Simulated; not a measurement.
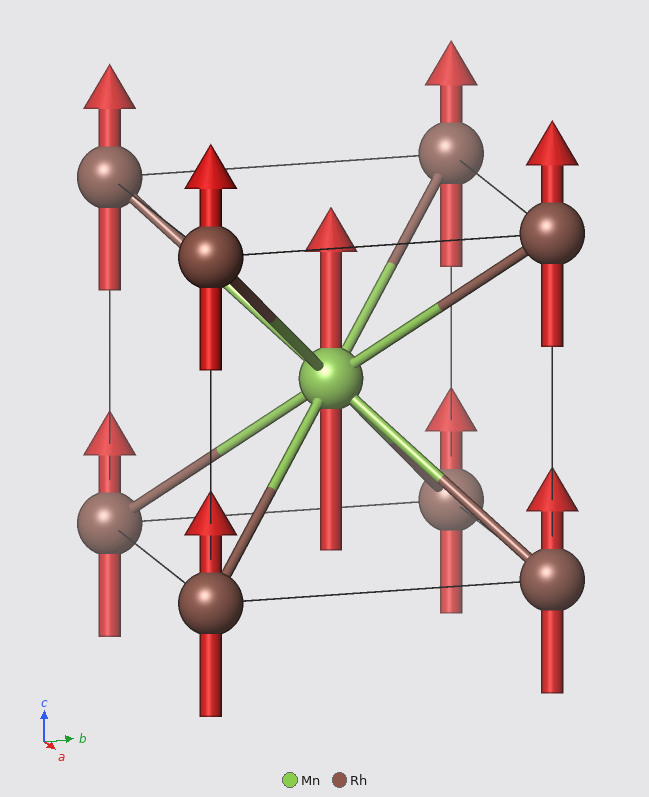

This ball-and-stick model is shown slightly off an axis. Lines trace the edges of the simulation cell. Arrows are the site magnetic moments above 0.25 μB; longer means larger, and red and blue are up and down (without spin-orbit coupling the axis itself is arbitrary).

This is the state reached for MnRh. Electronic-structure method: DFT PBE, scalar-relativistic, plane waves, PAW. Parameters: E_cut = 420 eV, k-point mesh 14×14×14, Gaussian smearing of 0.1 eV, collinear spins.

**Read the magnetic state from the picture.**

Ferromagnetic (within this cell). Site moments: 1 Mn +3.5 μB and 1 Rh +0.5 μB. The net spin moment of the whole cell is 4.1 μB.

It goes back to a structure listed in the Materials Project, with elements exchanged, so it need not be a known form of the compound. A relaxation with the program, DFT PBE, scalar-relativistic, plane waves, PAW gave the geometry drawn.

Time and hardware: the PBE cell relaxation behind this (2 atoms in its input) needed 23 s of wall time on one thread (processor not recorded). The program was a development build.
